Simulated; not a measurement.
# Run report: Cu₃Sb, single-point calculation

Cu₃Sb (4 atoms in the cell), computed with DFT PBEsol, scalar-relativistic, plane waves, PAW, no spin polarisation.

The structure derives from a Materials Project entry. Figures and captions count atoms from 1; the log counts them from 0 in places.

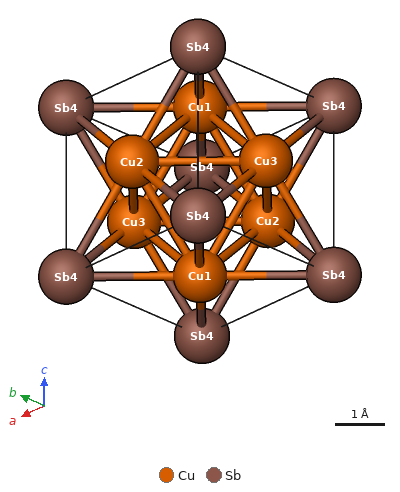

**Figure 1.** The input geometry (ball-and-stick view of the cell of the calculation, seen at an oblique angle; atoms are numbered from 1 in the order of the input).

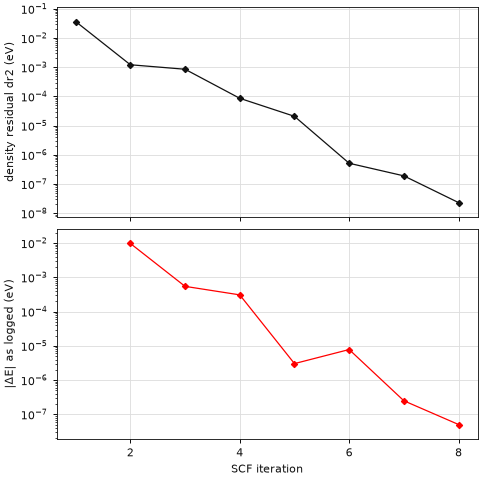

**Figure 2.** Convergence of the self-consistent field: density residual dr2 and size of the energy change against the SCF iteration. The residual falls at every step.

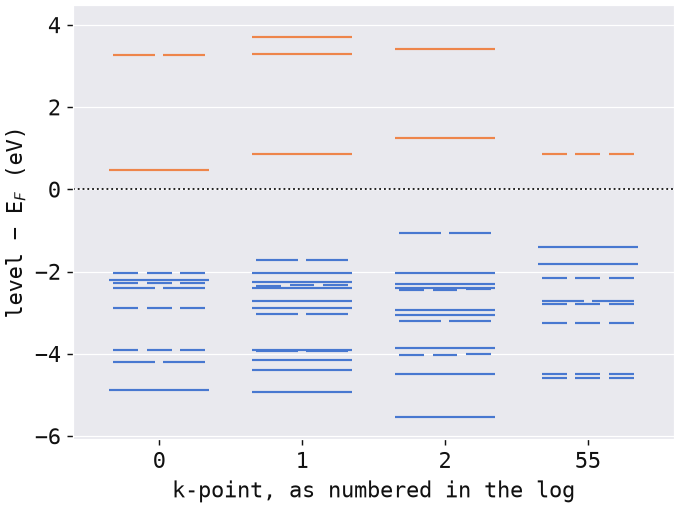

**Figure 3.** Kohn–Sham levels near the Fermi level (dotted) at the few k-points that the log prints; levels within 0.02 eV of each other stand side by side. The system is metallic on the full mesh.

The input and output of the run follow.

## Input
```yaml
crystal:
  lattice:
    - [3.897337, 0.0, 0.0]
    - [0.0, 3.897337, 0.0]
    - [0.0, 0.0, 3.897337]
  atoms:
    - { symbol: Cu, position: [0.5, 0.5, 0.0] }
    - { symbol: Cu, position: [0.5, 0.0, 0.5] }
    - { symbol: Cu, position: [0.0, 0.5, 0.5] }
    - { symbol: Sb, position: [0.0, 0.0, 0.0] }
basis:
  ecutwfc: 420
  fft_grid_basis: typed
kpoints:
  mp_grid: { grid: [10, 10, 10] }
hamiltonian:
  xc: pbesol
scf:
  occupations: { method: gaussian, width: 0.05 }
output:
  forces: true
  stress: true
  eigenvalues: true
  bader: true
  write_density: true
  volumetric_format: npy
```

Command:
```bash
dft run input.yaml --threads 1 --pin off --max-ram 2560MiB --backend cpu --events-out ev --progress --plain --runs-dir out
```

## The program's output
```
Engine: dft, aarch64-unknown-linux-gnu
Pseudopotentials: kind: paw
Pseudopotential: Cu, paw, valence charge 19, recommended cutoff 420 eV (normal), Cu.paw
Pseudopotential: Sb, paw, valence charge 15, recommended cutoff 420 eV (normal), Sb.paw
Functional definition: PBEsol
  exchange = pbesol_x
  correlation = pbesol_c
Crystal: 4 atoms, lattice volume = 59.198 Å³
Basis set: ecut = 420 eV, 1189 PW (Γ), exchange–correlation on 54×54×54 points (8 copies of the dense FFT grid, shifted against one another)
Bands: 44, of which v1, the nominal top of the filled ones, is band 36 counted from 1 (35 counted from 0)
Symmetry: 48 space group operations
Space group: Pm-3m (ITA 221), of the structure as read, at distance tolerance 3.9e-5 Å
k-points: 56 of 1000
Non-local potential: Cu, projectors of the file, l = 0: 3, l = 1: 2, l = 2: 3, l = 3: 1
Non-local potential: Sb, projectors of the file, l = 0: 2, l = 1: 2, l = 2: 2, l = 3: 2
PAW form: soft (Blöchl's): semilocal exchange-correlation on the pseudo side does not see the compensation charge
PAW frozen core: Cu, regenerated for the run's functional, and the local potential with it (the file was generated under x = pbe(κ = 0.804, μ = 0.2195149727645171), c = pbe(β = 0.06672455060314922))
PAW frozen core: Sb, regenerated for the run's functional, and the local potential with it (the file was generated under x = pbe(κ = 0.804, μ = 0.2195149727645171), c = pbe(β = 0.06672455060314922))
PAW one-centre angular grid: Cu, 590 points (default); XC on 64 Gauss nodes
PAW one-centre angular grid: Sb, 590 points (default); XC on 64 Gauss nodes
Initial density: superposition of atomic densities (neutral atoms: chi_scale 0, normalization atom), corrected by the library's trained network
Initial wavefunctions: pseudopotential atomic-orbital guess
Functional: x = pbesol(κ = 0.804, μ = 0.12345679012345678), c = pbesol(β = 0.046)
SCF iter   1: F=—  HF=-26174.055705 eV  |F-HF|=—  |Δ(HF+E_count)|=         —  Δρ=1.12e-2  dr2=3.69e-2  ethr=1.77e-3  ⟨swp⟩=6.2  Hψ=9642  notcnv=0  defer=4
preconditioner: auto → Kerker (q_TF=auto, 2.819 Å⁻¹)  [metal: Δε(μ)=0.044 eV  Ē_g=14.635 eV  σ=0.050 eV  W_gap=0.45  n_scr=26 (ndim 8)  ℏωp=33.4 eV  f_vac=0.000  D(μ)=2.12/eV (n_scr^D=18)]
SCF iter   2: F=—  HF=-26174.045943 eV  |F-HF|=—  |Δ(HF+E_count)|=   9.76e-3  Δρ=1.48e-3  dr2=1.22e-3  ethr=5.13e-5  ⟨swp⟩=2.0  Hψ=4136  notcnv=0  defer=135
SCF iter   3: F=—  HF=-26174.045397 eV  |F-HF|=—  |Δ(HF+E_count)|=   5.46e-4  Δρ=1.35e-3  dr2=8.57e-4  ethr=1.70e-6  ⟨swp⟩=2.1  Hψ=3630  notcnv=0  defer=135
SCF iter   4: F=—  HF=-26174.045089 eV  |F-HF|=—  |Δ(HF+E_count)|=   3.08e-4  Δρ=2.87e-4  dr2=8.66e-5  ethr=1.19e-6  ⟨swp⟩=2.4  Hψ=3650  notcnv=0  defer=135
SCF iter   5: F=—  HF=-26174.045086 eV  |F-HF|=—  |Δ(HF+E_count)|=   3.04e-6  Δρ=1.55e-4  dr2=2.09e-5  ethr=1.20e-7  ⟨swp⟩=2.3  Hψ=3376  notcnv=0  defer=135
SCF iter   6: F=—  HF=-26174.045078 eV  |F-HF|=—  |Δ(HF+E_count)|=   7.82e-6  Δρ=2.53e-5  dr2=5.16e-7  ethr=2.90e-8  ⟨swp⟩=2.1  Hψ=3268  notcnv=0  defer=135
SCF iter   7: F=—  HF=-26174.045078 eV  |F-HF|=—  |Δ(HF+E_count)|=   2.50e-7  Δρ=1.42e-5  dr2=1.91e-7  ethr=1.39e-10  ⟨swp⟩=9.0  Hψ=12042  notcnv=0
SCF iter   8: F=-26174.045078 eV  HF=-26174.045078 eV  |F-HF|=2.72e-8  |Δ(HF+E_count)|=   5.07e-8  Δρ=3.97e-6  dr2=2.32e-8  ethr=1.39e-10  ⟨swp⟩=4.1  Hψ=8017  notcnv=0
SCF 1 converged in 8 iterations: F = -26174.045078 eV  dr2 = 2.32e-8
  greatest PAW one-centre occupation: 1.000 electrons in one spin orbital (limit 2), on the Cu atom at site 2 (counted from 0), in its partial waves of l = 0
SCF converged after 8 iterations
Free energy (F): -26174.045078 eV
Harris-Foulkes:  -26174.045078 eV  (|F-HF|=2.72e-8)
Internal energy: -26174.042439 eV  (E = F + TS)
E sigma→0 (E₀):  -26174.043759 eV
Entropy (-TS):   -0.002639 eV (-0.660 meV/atom)
Fermi energy:    15.569562 eV
--- Per-component energies (eV) ---
  E_band       = -1241.789785
  E_kinetic    = 1109.033422
  E_local      = -14434.429129  (includes V_loc(G=0)·N_el)
  E_nonlocal   = 1553.981557
  E_hartree    = 6419.499372
  E_xc         = -403.342271
  E_vxc        = -441.241452  (∫ρ·V_xc dr)
  E_paw        = -9392.715116  (= ΣΔE_a)
  E_vpaw       = -1868.141218  (= ΣTr[D̂ρ^β])
  E_aug_tail   = 0.000933  (compensation charges beyond the density's cutoff)
  E_ewald      = -11027.021669
  E_core_change = 0.950464  (= ΣΔE_core)
  E_smearing   = -0.002639  (= −TS)
  E_closure    = 0.000000  (closes the sum)
  Σ components = -26174.045078   (vs F -26174.045078, Δ=0.00e0)
--- Forces (eV/Å), atoms counted from 1 ---
  atom   1  Cu     0.00000000    -0.00000000    -0.00000000
  atom   2  Cu     0.00000000    -0.00000000    -0.00000000
  atom   3  Cu     0.00000000    -0.00000000    -0.00000000
  atom   4  Sb    -0.00000000     0.00000000     0.00000000
  max |Σ_I F_I| component: 2.46e-28 eV/Å
--- Stress (GPa, compression-positive) ---
       -5.056719       0.000000       0.000000
       -0.000000      -5.056719       0.000000
        0.000000       0.000000      -5.056719
  P = ⅓ Tr σ = -5.0567 GPa (-50.567 kbar)
--- Band table (eV; the first three rows and the last of 56) ---
  k-point 0: bands = ["-96.8965", "-96.8921", "-96.8921", "-54.4566", "-54.4566", "-54.4566", "-54.4500", "-54.4500", "-54.4500", "-54.3759", "-54.3759", "-54.3759", "-13.5507", "-13.5507", "-13.5387", "-13.5387", "-13.5387", "3.1317", "10.6934", "11.3667", "11.3667", "11.6521", "11.6521", "11.6521", "12.6937", "12.6937", "12.6937", "13.1799", "13.1799", "13.2856", "13.2856", "13.2856", "13.3529", "13.5459", "13.5459", "13.5459", "16.0496", "18.8254", "18.8254", "22.9408", "22.9408", "22.9408", "24.4800", "24.4800"]
  k-point 1: bands = ["-96.8964", "-96.8921", "-96.8920", "-54.4564", "-54.4564", "-54.4564", "-54.4500", "-54.4500", "-54.4500", "-54.3762", "-54.3760", "-54.3760", "-13.5505", "-13.5490", "-13.5389", "-13.5389", "-13.5386", "3.2187", "10.6466", "11.1867", "11.4165", "11.6256", "11.6256", "11.6678", "12.5453", "12.5453", "12.6766", "12.8505", "13.1787", "13.2181", "13.2358", "13.2358", "13.3273", "13.5459", "13.8628", "13.8628", "16.4251", "18.8609", "19.2844", "22.5625", "22.6420", "22.6420", "23.9854", "24.2627"]
  k-point 2: bands = ["-96.8962", "-96.8924", "-96.8920", "-54.4558", "-54.4558", "-54.4557", "-54.4503", "-54.4503", "-54.4500", "-54.3769", "-54.3763", "-54.3763", "-13.5501", "-13.5445", "-13.5395", "-13.5395", "-13.5385", "3.4710", "10.0355", "11.0679", "11.5392", "11.5392", "11.5576", "11.7115", "12.3784", "12.3784", "12.5058", "12.6289", "13.1320", "13.1320", "13.1390", "13.1670", "13.2588", "13.5461", "14.4999", "14.4999", "16.8235", "18.9723", "20.4989", "21.6517", "21.6517", "21.9628", "22.9648", "24.4088"]
  k-point 55: bands = ["-96.8934", "-96.8934", "-96.8934", "-54.4645", "-54.4645", "-54.4645", "-54.4394", "-54.4394", "-54.4394", "-54.4034", "-54.3665", "-54.3665", "-13.5478", "-13.5478", "-13.5478", "-13.5238", "-13.5238", "6.0200", "10.9869", "10.9869", "10.9869", "11.0830", "11.0830", "11.0830", "12.3145", "12.3145", "12.3145", "12.7762", "12.7762", "12.7762", "12.8420", "12.8420", "13.4121", "13.4121", "13.4121", "13.7620", "14.1644", "16.4412", "16.4412", "16.4412", "28.6348", "28.6348", "28.6348", "31.0071"]
--- Bader charges: 4 sites ---
  site symbol  charge [e]  shift [e]
     0     Cu      0.0000     0.0006
     1     Cu      0.0000     0.0006
     2     Cu      0.0000     0.0006
     3     Sb      0.0001     0.0017
  estimated error of the sums over rays = 3.7e-4 e
```

## Key numbers

```tsv
quantity	value
outcome	converged
space group (tolerance 0.01 Å)	Pm-3m (221)
electrons treated	72
free energy	−26174.0451 eV
Fermi energy	15.570 eV
gap on the k-point mesh	none (metallic)
pressure	−5.06 GPa
largest force (length of the vector)	under 0.001 eV/Å
hardware	1 thread of Arm Neoverse V1, 24 GiB of memory available, shared host
wall time	29 s
peak memory	0.39 GiB
```

## Notes

The cell is under a tension of 5.1 GPa at this level, so it is not at its equilibrium volume.
